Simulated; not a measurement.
# SiAsH3 (triplet): B3LYP, BHLYP, wB97M-V, B2PLYP, RPA-PBE over vertical spin and charge gaps and displaced geometries, cc-pVDZ

How well do these functionals follow the top wave-function level for SiAsH3 (triplet) over vertical spin and charge gaps and displaced geometries?

Program: an electronic-structure code, Gaussian basis. Level of theory: cc-pVDZ, all electrons in the functionals, frozen cores in the correlation of double hybrids and RPA. These are calculated values, not measurements.

Plan: B3LYP, BHLYP, wB97M-V, B2PLYP, RPA-PBE, at charge 0, triplet; charge 0, singlet; charge 0, quintet; charge 1, doublet; charge 1, quartet; displaced geometry v1; displaced geometry v2 (not every functional at every point).

23 further runs of the same task are left out: 2 for a known fault of the program, 13 that didn't finish, 8 set aside as unsound or not needed.

### 1 The geometry

The geometry is a PBE0/def2-TZVP stationary point (not a proven minimum). No spin-orbit coupling is included. The filled d shell of As may be among the frozen orbitals whatever the setting's name suggests; the logs give the count.

5 atoms, charge 0, spin multiplicity 3.

Atoms are counted from 1 here; the program's logs count them from 0.

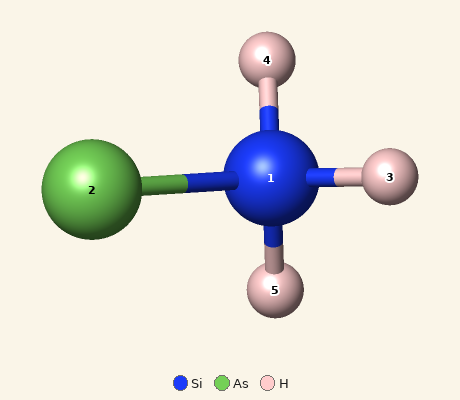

The geometry (silicon blue, arsenic green, hydrogen pink); atoms are numbered from 1 in the order of the file.

No dispersion term is added; wB97M-V holds VV10 nonlocal correlation. B3LYP takes the VWN-RPA correlation.

The geometry shown and the zero of energy belong to the point charge 0, triplet. The yardstick, UCCSDT(Q), and other wave-function levels (R restricted, U unrestricted, valence and pair active spaces) come from earlier runs.

### 2 B3LYP, charge 0, triplet

Contents of in.yaml:

```yaml
crystal:
  periodic: [false, false, false]
  atoms:
    - {symbol: Si, position_ang: [-1.650542, -0.011519, 0.004128]}
    - {symbol: As, position_ang: [0.706158, 0.004928, -0.001766]}
    - {symbol: H, position_ang: [-2.175948, 1.381149, 0.007507]}
    - {symbol: H, position_ang: [-2.158302, -0.715039, 1.213602]}
    - {symbol: H, position_ang: [-2.164376, -0.711463, -1.204855]}
basis:
  gaussian: {orbitals: cc-pVDZ}
magnetization: {spin_polarized: true, initial_magnetization: 2}
hamiltonian: {xc: {name: B3LYP}}
```

Run with:

```
$ dft run in.yaml --threads 1 --pin off --events-out ev --progress --plain --max-ram 2393MiB
```

The log of the run (excerpt; [...] marks lines left out):

```text
Functional definition: B3LYP
  name "B3LYP"
  cite "Stephens, Devlin, Chabalowski & Frisch, J. Phys. Chem. 98, 11623 (1994) doi:10.1021/j100096a001"
  cite "Becke, Phys. Rev. A 38, 3098 (1988) doi:10.1103/PhysRevA.38.3098"
  cite "Lee, Yang & Parr, Phys. Rev. B 37, 785 (1988) doi:10.1103/PhysRevB.37.785"
  cite "Vosko, Wilk & Nusair, Can. J. Phys. 58, 1200 (1980) doi:10.1139/p80-159"
[...]
640 factors; integrals over basis functions are off by at most 1.0e-3 eV
[...]
mean field -68767.49057720 eV, -2527.1586664327 hartree, gradient 6.8e-6 eV, S^2 2.003832; 0 other end points of the search recorded, 0 dependent functions left out
reference -68767.49079421 eV, -2527.1586744077 hartree; 26, 24 occupied and 34, 36 virtual orbitals, 640 factors
Total energy: -68767.49079421 eV, -2527.1586744077 hartree
```

Run time: 2.5 s. Hardware: 1 thread of Arm Neoverse V2, shared host.

From the report: ⟨S²⟩ of the determinant 2.004 (pure triplet: 2.00).

### 3 B3LYP, charge 0, singlet

Edit in.yaml of step 2 so:

```diff
@@ -10,3 +10,3 @@
   gaussian: {orbitals: cc-pVDZ}
-magnetization: {spin_polarized: true, initial_magnetization: 2}
+magnetization: {spin_polarized: true, initial_magnetization: 0}
 hamiltonian: {xc: {name: B3LYP}}
```

Launched as before.

The log of the run (excerpt; [...] marks lines left out):

```text
Functional definition: B3LYP
  name "B3LYP"
  cite "Stephens, Devlin, Chabalowski & Frisch, J. Phys. Chem. 98, 11623 (1994) doi:10.1021/j100096a001"
  cite "Becke, Phys. Rev. A 38, 3098 (1988) doi:10.1103/PhysRevA.38.3098"
  cite "Lee, Yang & Parr, Phys. Rev. B 37, 785 (1988) doi:10.1103/PhysRevB.37.785"
  cite "Vosko, Wilk & Nusair, Can. J. Phys. 58, 1200 (1980) doi:10.1139/p80-159"
[...]
640 factors; integrals over basis functions are off by at most 1.0e-3 eV
[...]
mean field -68767.20508151 eV, -2527.1481746599 hartree, gradient 1.1e-6 eV, S^2 1.004541; 7 other end points of the search recorded, 0 dependent functions left out
reference -68767.20529811 eV, -2527.1481826196 hartree; 25, 25 occupied and 35, 35 virtual orbitals, 640 factors
Total energy: -68767.20529811 eV, -2527.1481826196 hartree
```

Wall time 23 s (1 thread of Arm Neoverse V2, shared host).

From the report: ⟨S²⟩ of the determinant 1.005 (pure singlet: 0.00). The determinant is far from a pure spin state, so its energy mixes those of several spin states (harmless only where they are near-degenerate, as at dissociation).

From charge 0, triplet: +0.285 eV.

### 4 B3LYP, charge 0, quintet

Edit in.yaml of step 3 so:

```diff
@@ -10,3 +10,3 @@
   gaussian: {orbitals: cc-pVDZ}
-magnetization: {spin_polarized: true, initial_magnetization: 0}
+magnetization: {spin_polarized: true, initial_magnetization: 4}
 hamiltonian: {xc: {name: B3LYP}}
```

Same command.

The log of the run (excerpt; [...] marks lines left out):

```text
Functional definition: B3LYP
  name "B3LYP"
  cite "Stephens, Devlin, Chabalowski & Frisch, J. Phys. Chem. 98, 11623 (1994) doi:10.1021/j100096a001"
  cite "Becke, Phys. Rev. A 38, 3098 (1988) doi:10.1103/PhysRevA.38.3098"
  cite "Lee, Yang & Parr, Phys. Rev. B 37, 785 (1988) doi:10.1103/PhysRevB.37.785"
  cite "Vosko, Wilk & Nusair, Can. J. Phys. 58, 1200 (1980) doi:10.1139/p80-159"
[...]
640 factors; integrals over basis functions are off by at most 1.0e-3 eV
[...]
mean field -68761.68814494 eV, -2526.9454309805 hartree, gradient 6.5e-5 eV, S^2 6.001543; 0 other end points of the search recorded, 0 dependent functions left out
reference -68761.68837414 eV, -2526.9454394031 hartree; 27, 23 occupied and 33, 37 virtual orbitals, 640 factors
Total energy: -68761.68837414 eV, -2526.9454394031 hartree
```

Wall time 2.9 s (1 thread of Arm Neoverse V2, shared host).

From the report: ⟨S²⟩ of the determinant 6.002 (pure quintet: 6.00).

From charge 0, triplet: +5.802 eV.

### 5 B3LYP, charge 1, doublet

Edit in.yaml of step 4 so:

```diff
@@ -10,3 +10,4 @@
   gaussian: {orbitals: cc-pVDZ}
-magnetization: {spin_polarized: true, initial_magnetization: 4}
+total_charge: 1
+magnetization: {spin_polarized: true, initial_magnetization: 1}
 hamiltonian: {xc: {name: B3LYP}}
```

Launched as before.

The log of the run (excerpt; [...] marks lines left out):

```text
Functional definition: B3LYP
  name "B3LYP"
  cite "Stephens, Devlin, Chabalowski & Frisch, J. Phys. Chem. 98, 11623 (1994) doi:10.1021/j100096a001"
  cite "Becke, Phys. Rev. A 38, 3098 (1988) doi:10.1103/PhysRevA.38.3098"
  cite "Lee, Yang & Parr, Phys. Rev. B 37, 785 (1988) doi:10.1103/PhysRevB.37.785"
  cite "Vosko, Wilk & Nusair, Can. J. Phys. 58, 1200 (1980) doi:10.1139/p80-159"
[...]
640 factors; integrals over basis functions are off by at most 1.0e-3 eV
[...]
mean field -68758.32705534 eV, -2526.8219132157 hartree, gradient 3.4e-6 eV, S^2 0.754080; 6 other end points of the search recorded, 0 dependent functions left out
reference -68758.32726952 eV, -2526.8219210868 hartree; 25, 24 occupied and 35, 36 virtual orbitals, 640 factors
Total energy: -68758.32726952 eV, -2526.8219210868 hartree
```

Run time: 30 s. Hardware: 1 thread of Arm Neoverse V2, shared host.

From the report: ⟨S²⟩ of the determinant 0.754 (pure doublet: 0.75).

From charge 0, triplet: +9.164 eV.

### 6 B3LYP, charge 1, quartet

Edit in.yaml of step 5 so:

```diff
@@ -11,3 +11,3 @@
 total_charge: 1
-magnetization: {spin_polarized: true, initial_magnetization: 1}
+magnetization: {spin_polarized: true, initial_magnetization: 3}
 hamiltonian: {xc: {name: B3LYP}}
```

Same command.

The log of the run (excerpt; [...] marks lines left out):

```text
Functional definition: B3LYP
  name "B3LYP"
  cite "Stephens, Devlin, Chabalowski & Frisch, J. Phys. Chem. 98, 11623 (1994) doi:10.1021/j100096a001"
  cite "Becke, Phys. Rev. A 38, 3098 (1988) doi:10.1103/PhysRevA.38.3098"
  cite "Lee, Yang & Parr, Phys. Rev. B 37, 785 (1988) doi:10.1103/PhysRevB.37.785"
  cite "Vosko, Wilk & Nusair, Can. J. Phys. 58, 1200 (1980) doi:10.1139/p80-159"
[...]
640 factors; integrals over basis functions are off by at most 1.0e-3 eV
[...]
mean field -68757.57858273 eV, -2526.7944073547 hartree, gradient 7.3e-5 eV, S^2 3.752071; 0 other end points of the search recorded, 0 dependent functions left out
reference -68757.57879587 eV, -2526.7944151873 hartree; 26, 23 occupied and 34, 37 virtual orbitals, 640 factors
Total energy: -68757.57879587 eV, -2526.7944151873 hartree
```

It took 2.6 s on 1 thread of Arm Neoverse V2, shared host.

From the report: ⟨S²⟩ of the determinant 3.752 (pure quartet: 3.75).

From charge 0, triplet: +9.912 eV.

### 7 B3LYP, displaced geometry v1

Contents of in.yaml:

```yaml
crystal:
  periodic: [false, false, false]
  atoms:
    - {symbol: Si, position_ang: [-1.648940, -0.000303, 0.013465]}
    - {symbol: As, position_ang: [0.706927, 0.000001, -0.003582]}
    - {symbol: H, position_ang: [-2.127215, 1.435532, -0.036922]}
    - {symbol: H, position_ang: [-2.212346, -0.723471, 1.198975]}
    - {symbol: H, position_ang: [-2.260805, -0.703715, -1.270971]}
basis:
  gaussian: {orbitals: cc-pVDZ}
magnetization: {spin_polarized: true, initial_magnetization: 2}
hamiltonian: {xc: {name: B3LYP}}
```

Same command.

The log of the run (excerpt; [...] marks lines left out):

```text
Functional definition: B3LYP
  name "B3LYP"
  cite "Stephens, Devlin, Chabalowski & Frisch, J. Phys. Chem. 98, 11623 (1994) doi:10.1021/j100096a001"
  cite "Becke, Phys. Rev. A 38, 3098 (1988) doi:10.1103/PhysRevA.38.3098"
  cite "Lee, Yang & Parr, Phys. Rev. B 37, 785 (1988) doi:10.1103/PhysRevB.37.785"
  cite "Vosko, Wilk & Nusair, Can. J. Phys. 58, 1200 (1980) doi:10.1139/p80-159"
[...]
640 factors; integrals over basis functions are off by at most 1.0e-3 eV
[...]
mean field -68767.42517118 eV, -2527.1562628059 hartree, gradient 8.0e-5 eV, S^2 2.003923; 0 other end points of the search recorded, 0 dependent functions left out
reference -68767.42538941 eV, -2527.1562708257 hartree; 26, 24 occupied and 34, 36 virtual orbitals, 640 factors
Total energy: -68767.42538941 eV, -2527.1562708257 hartree
```

Run time: 2.5 s. Hardware: 1 thread of Arm Neoverse V2, shared host.

From the report: ⟨S²⟩ of the determinant 2.004 (pure triplet: 2.00).

From charge 0, triplet: +0.065 eV.

### 8 B3LYP, displaced geometry v2

Contents of in.yaml:

```yaml
crystal:
  periodic: [false, false, false]
  atoms:
    - {symbol: Si, position_ang: [-1.532125, -0.015517, -0.003530]}
    - {symbol: As, position_ang: [0.659701, 0.009304, 0.002170]}
    - {symbol: H, position_ang: [-2.145785, 1.353101, 0.003263]}
    - {symbol: H, position_ang: [-2.045030, -0.798358, 1.227572]}
    - {symbol: H, position_ang: [-2.154163, -0.813914, -1.293768]}
basis:
  gaussian: {orbitals: cc-pVDZ}
magnetization: {spin_polarized: true, initial_magnetization: 2}
hamiltonian: {xc: {name: B3LYP}}
```

Launched as before.

The log of the run (excerpt; [...] marks lines left out):

```text
Functional definition: B3LYP
  name "B3LYP"
  cite "Stephens, Devlin, Chabalowski & Frisch, J. Phys. Chem. 98, 11623 (1994) doi:10.1021/j100096a001"
  cite "Becke, Phys. Rev. A 38, 3098 (1988) doi:10.1103/PhysRevA.38.3098"
  cite "Lee, Yang & Parr, Phys. Rev. B 37, 785 (1988) doi:10.1103/PhysRevB.37.785"
  cite "Vosko, Wilk & Nusair, Can. J. Phys. 58, 1200 (1980) doi:10.1139/p80-159"
[...]
640 factors; integrals over basis functions are off by at most 1.1e-3 eV
[...]
mean field -68767.11619017 eV, -2527.1449079632 hartree, gradient 5.6e-5 eV, S^2 2.004033; 0 other end points of the search recorded, 0 dependent functions left out
reference -68767.11640702 eV, -2527.1449159325 hartree; 26, 24 occupied and 34, 36 virtual orbitals, 640 factors
Total energy: -68767.11640702 eV, -2527.1449159325 hartree
```

Run time: 2.6 s. Hardware: 1 thread of Arm Neoverse V2, shared host.

From the report: ⟨S²⟩ of the determinant 2.004 (pure triplet: 2.00).

From charge 0, triplet: +0.374 eV.

### 9 BHLYP, charge 0, triplet

Contents of in.yaml:

```yaml
crystal:
  periodic: [false, false, false]
  atoms:
    - {symbol: Si, position_ang: [-1.650542, -0.011519, 0.004128]}
    - {symbol: As, position_ang: [0.706158, 0.004928, -0.001766]}
    - {symbol: H, position_ang: [-2.175948, 1.381149, 0.007507]}
    - {symbol: H, position_ang: [-2.158302, -0.715039, 1.213602]}
    - {symbol: H, position_ang: [-2.164376, -0.711463, -1.204855]}
basis:
  gaussian: {orbitals: cc-pVDZ}
magnetization: {spin_polarized: true, initial_magnetization: 2}
hamiltonian: {xc: {name: BHLYP}}
```

The command is unchanged.

The log of the run (excerpt; [...] marks lines left out):

```text
Functional definition: BHLYP
  name "BHLYP"
  cite "Becke, J. Chem. Phys. 98, 1372 (1993) doi:10.1063/1.464304"
  cite "Becke, Phys. Rev. A 38, 3098 (1988) doi:10.1103/PhysRevA.38.3098"
  cite "Lee, Yang & Parr, Phys. Rev. B 37, 785 (1988) doi:10.1103/PhysRevB.37.785"
[...]
640 factors; integrals over basis functions are off by at most 1.0e-3 eV
[...]
mean field -68765.41603257 eV, -2527.0824283240 hartree, gradient 4.7e-5 eV, S^2 2.005652; 0 other end points of the search recorded, 0 dependent functions left out
reference -68765.41618061 eV, -2527.0824337642 hartree; 26, 24 occupied and 34, 36 virtual orbitals, 640 factors
Total energy: -68765.41618061 eV, -2527.0824337642 hartree
```

Wall time 2.2 s (1 thread of Arm Neoverse V2, shared host).

From the report: ⟨S²⟩ of the determinant 2.006 (pure triplet: 2.00).

### 10 BHLYP, charge 1, doublet

Edit in.yaml of step 9 so:

```diff
@@ -10,3 +10,4 @@
   gaussian: {orbitals: cc-pVDZ}
-magnetization: {spin_polarized: true, initial_magnetization: 2}
+total_charge: 1
+magnetization: {spin_polarized: true, initial_magnetization: 1}
 hamiltonian: {xc: {name: BHLYP}}
```

Same command.

The log of the run (excerpt; [...] marks lines left out):

```text
Functional definition: BHLYP
  name "BHLYP"
  cite "Becke, J. Chem. Phys. 98, 1372 (1993) doi:10.1063/1.464304"
  cite "Becke, Phys. Rev. A 38, 3098 (1988) doi:10.1103/PhysRevA.38.3098"
  cite "Lee, Yang & Parr, Phys. Rev. B 37, 785 (1988) doi:10.1103/PhysRevB.37.785"
[...]
640 factors; integrals over basis functions are off by at most 1.0e-3 eV
[...]
mean field -68756.22037558 eV, -2526.7444941626 hartree, gradient 1.3e-6 eV, S^2 0.761475; 9 other end points of the search recorded, 0 dependent functions left out
reference -68756.22052172 eV, -2526.7444995330 hartree; 25, 24 occupied and 35, 36 virtual orbitals, 640 factors
Total energy: -68756.22052172 eV, -2526.7444995330 hartree
```

Run time: 29 s. Hardware: 1 thread of Arm Neoverse V2, shared host.

From the report: ⟨S²⟩ of the determinant 0.761 (pure doublet: 0.75).

From charge 0, triplet: +9.196 eV.

### 11 BHLYP, displaced geometry v2

Contents of in.yaml:

```yaml
crystal:
  periodic: [false, false, false]
  atoms:
    - {symbol: Si, position_ang: [-1.532125, -0.015517, -0.003530]}
    - {symbol: As, position_ang: [0.659701, 0.009304, 0.002170]}
    - {symbol: H, position_ang: [-2.145785, 1.353101, 0.003263]}
    - {symbol: H, position_ang: [-2.045030, -0.798358, 1.227572]}
    - {symbol: H, position_ang: [-2.154163, -0.813914, -1.293768]}
basis:
  gaussian: {orbitals: cc-pVDZ}
magnetization: {spin_polarized: true, initial_magnetization: 2}
hamiltonian: {xc: {name: BHLYP}}
```

Same command.

The log of the run (excerpt; [...] marks lines left out):

```text
Functional definition: BHLYP
  name "BHLYP"
  cite "Becke, J. Chem. Phys. 98, 1372 (1993) doi:10.1063/1.464304"
  cite "Becke, Phys. Rev. A 38, 3098 (1988) doi:10.1103/PhysRevA.38.3098"
  cite "Lee, Yang & Parr, Phys. Rev. B 37, 785 (1988) doi:10.1103/PhysRevB.37.785"
[...]
640 factors; integrals over basis functions are off by at most 1.1e-3 eV
[...]
mean field -68765.00701548 eV, -2527.0673972230 hartree, gradient 6.6e-5 eV, S^2 2.006388; 0 other end points of the search recorded, 0 dependent functions left out
reference -68765.00716359 eV, -2527.0674026659 hartree; 26, 24 occupied and 34, 36 virtual orbitals, 640 factors
Total energy: -68765.00716359 eV, -2527.0674026659 hartree
```

Wall time 2.1 s (1 thread of Arm Neoverse V2, shared host).

From the report: ⟨S²⟩ of the determinant 2.006 (pure triplet: 2.00).

From charge 0, triplet: +0.409 eV.

[end of part 1 of 3]
